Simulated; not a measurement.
**C₂H₇BSi: trial inputs and their diagnosis**

3 inputs were typed for C₂H₇BSi. Each is run as it stands; the log then has to tell whether the result can be used.

Program: an electronic-structure code, Gaussian basis. Level of theory: the settings change from run to run. These are calculated values, not measurements.

**1. The molecule**

The structure was relaxed beforehand with PBE0-D4 in a triple-zeta def2 set.

11 atoms, charge 0, spin multiplicity 1.

Atoms are counted from 1 here; the program's logs count them from 0.

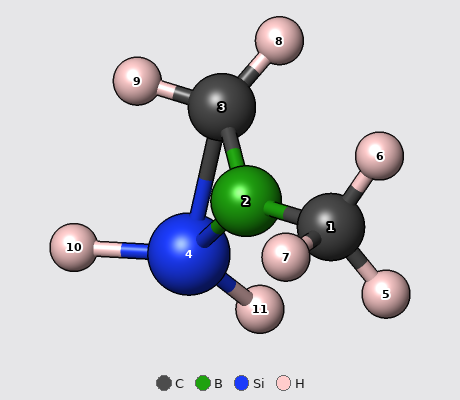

The geometry (carbon dark grey, boron green, silicon blue, hydrogen pink); atoms are numbered from 1 in the order of the file.

**2. Input 1**

Input file in.yaml:

```yaml
crystal:
  periodic: [false, false, false]
  atoms:
    - {symbol: C, position_ang: [-2.130955, 3.270857, -0.456609]}
    - {symbol: B, position_ang: [0.246190, 0.840118, -0.002501]}
    - {symbol: C, position_ang: [0.844422, -1.443501, 2.473909]}
    - {symbol: Si, position_ang: [1.791331, -2.599045, -1.797157]}
    - {symbol: H, position_ang: [-3.588693, 2.893616, -2.353343]}
    - {symbol: H, position_ang: [-3.510267, 3.782145, 1.470027]}
    - {symbol: H, position_ang: [-0.987662, 5.306825, -1.039703]}
    - {symbol: H, position_ang: [-0.641592, -2.199451, 4.004835]}
    - {symbol: H, position_ang: [3.020947, -1.806313, 3.074134]}
    - {symbol: H, position_ang: [5.050104, -3.592551, -1.471161]}
    - {symbol: H, position_ang: [0.182502, -4.718817, -3.577839]}
basis:
  gaussian: {orbitals: aug-cc-pVTZ}
hamiltonian: {xc: {name: LC-wPBE}}
```

On the command line:

```
$ dft run in.yaml --threads 2 --pin off --events-out ev --progress --plain --max-ram 4352MiB
```

Output:

```text
Functional definition: LC-wPBE
  name "LC-wPBE"
  cite "Vydrov & Scuseria, J. Chem. Phys. 125, 234109 (2006) doi:10.1063/1.2409292"
  cite "Heyd & Scuseria, J. Chem. Phys. 120, 7274 (2004) doi:10.1063/1.1668634"
  cite "Ernzerhof & Perdew, J. Chem. Phys. 109, 3313 (1998) doi:10.1063/1.476928"
  cite "Perdew, Burke & Ernzerhof, Phys. Rev. Lett. 77, 3865 (1996) doi:10.1103/PhysRevLett.77.3865"
  parent pbe
  parameter omega = 0.4/bohr
  exchange = pbe_x_sr(omega) + exact_x_lr(omega)
  correlation = pbe_c
1411 factors; their error is unknown
843 factors; integrals over basis functions are off by at most 1.1e-4 eV
mean field evaluation 1: about -10678.1593 eV, gradient 3.4e1 eV
mean field evaluation 2: about -10514.4807 eV, gradient 1.5e2 eV
mean field evaluation 4: about -10687.5902 eV, gradient 1.2e1 eV
mean field evaluation 8: about -10688.8517 eV, gradient 9.6e-1 eV
mean field evaluation 16: about -10688.8556 eV, gradient 2.3e-2 eV
mean field evaluation 32: about -10688.8555 eV, gradient 4.2e-5 eV
mean field -10688.85554553 eV, -392.8081961316 hartree, gradient 4.2e-5 eV, S^2 0.000000; 0 other end points of the search recorded, 0 dependent functions left out
reference -10688.85554555 eV, -392.8081961325 hartree; 19, 19 occupied and 330, 330 virtual orbitals, 1411 factors
Total energy: -10688.85554555 eV, -392.8081961325 hartree
```

It took 14 s on 2 threads of Arm Neoverse V2, shared host; peak memory 0.81 GiB.

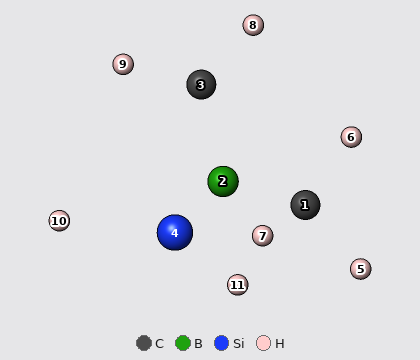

The geometry of this input.

Diagnosis: It ended without an error, which proves nothing about the input. The geometry is stretched to more than twice its size. The shortest distance is 2.26 Å (C3–H8), against 1.09 Å in the relaxed molecule. Its coordinates are also moved off the relaxed structure. Its energy is no property of the relaxed molecule. Cure: use the relaxed coordinates.

**3. Input 2**

Input file in.yaml:

```yaml
crystal:
  periodic: [false, false, false]
  atoms:
    - {symbol: C, position_ang: [-0.985145, 1.496552, -0.212078]}
    - {symbol: B, position_ang: [0.081227, 0.395945, 0.011253]}
    - {symbol: C, position_ang: [0.376146, -0.653123, 1.048351]}
    - {symbol: Si, position_ang: [0.870154, -1.170922, -0.797926]}
    - {symbol: H, position_ang: [-1.614874, 1.289117, -1.082009]}
    - {symbol: H, position_ang: [-1.617319, 1.684068, 0.659520]}
    - {symbol: H, position_ang: [-0.461181, 2.430547, -0.452482]}
    - {symbol: H, position_ang: [-0.341745, -0.974672, 1.801454]}
    - {symbol: H, position_ang: [1.401955, -0.829740, 1.382345]}
    - {symbol: H, position_ang: [2.284726, -1.602970, -0.720822]}
    - {symbol: H, position_ang: [0.071452, -2.121904, -1.617107]}
basis:
  gaussian: {orbitals: def2-mTZVP}
magnetization: {spin_polarized: true, initial_magnetization: 3}
hamiltonian: {xc: {name: HF}}
correlation: {method: ccsd_t, diis_vectors: 4}
accuracy: high
```

Launched as before.

Output:

```text
Error: a molecule whose nuclei and cores have a total charge of 38 cannot have a net charge of 0 together with 3 unpaired electrons
```

Run time: 0.05 s. Hardware: 2 threads of Arm Neoverse V2, shared host.

Diagnosis: Refused before any calculation. The number of unpaired electrons doesn't fit the electron count. To mend it, make charge and initial_magnetization agree: an even electron count takes an even number of unpaired electrons.

**4. Input 3**

Input file in.yaml:

```yaml
crystal:
  periodic: [false, false, false]
  atoms:
    - {symbol: C, position_ang: [-0.985145, 1.496552, -0.212078]}
    - {symbol: B, position_ang: [0.081227, 0.395945, 0.011253]}
    - {symbol: C, position_ang: [0.376146, -0.653123, 1.048351]}
    - {symbol: Si, position_ang: [0.870154, -1.170922, -0.797926]}
    - {symbol: H, position_ang: [-1.614874, 1.289117, -1.082009]}
    - {symbol: H, position_ang: [-1.617319, 1.684068, 0.659520]}
    - {symbol: H, position_ang: [-0.461181, 2.430547, -0.452482]}
    - {symbol: H, position_ang: [-0.341745, -0.974672, 1.801454]}
    - {symbol: H, position_ang: [1.401955, -0.829740, 1.382345]}
    - {symbol: H, position_ang: [2.284726, -1.602970, -0.720822]}
    - {symbol: H, position_ang: [0.071452, -2.121904, -1.617107]}
basis:
  gaussian: {orbitals: def2-SVPD}
magnetization: {spin_polarized: true, initial_magnetization: 1}
hamiltonian: {xc: {name: wB97M-V}}
output: {forces: true}
```

Launched as before.

Output:

```text
Error: a molecule whose nuclei and cores have a total charge of 38 cannot have a net charge of 0 together with 1 unpaired electrons
```

Wall time 0.05 s (2 threads of Arm Neoverse V2, shared host).

**Diagnosis.** Refused before any calculation. The number of unpaired electrons doesn't fit the electron count. Cure: make charge and initial_magnetization agree: an even electron count takes an even number of unpaired electrons.

**5. Summary**

| input | level | ended | cause | time |
| --- | --- | --- | --- | --- |
| 1 | LC-wPBE/aug-cc-pVTZ | converged | the geometry is stretched to more than twice its size | 14 s |
| 2 | CCSD(T)/def2-mTZVP | refused | the number of unpaired electrons doesn't fit the electron count | 0.05 s |
| 3 | wB97M-V/def2-SVPD | refused | the number of unpaired electrons doesn't fit the electron count | 0.05 s |

1 converged, 2 refused. A refusal costs next to no computing time. The dangerous case is the input that converges on a wrong geometry, charge, spin, basis or grid: often only a look at the input shows it.
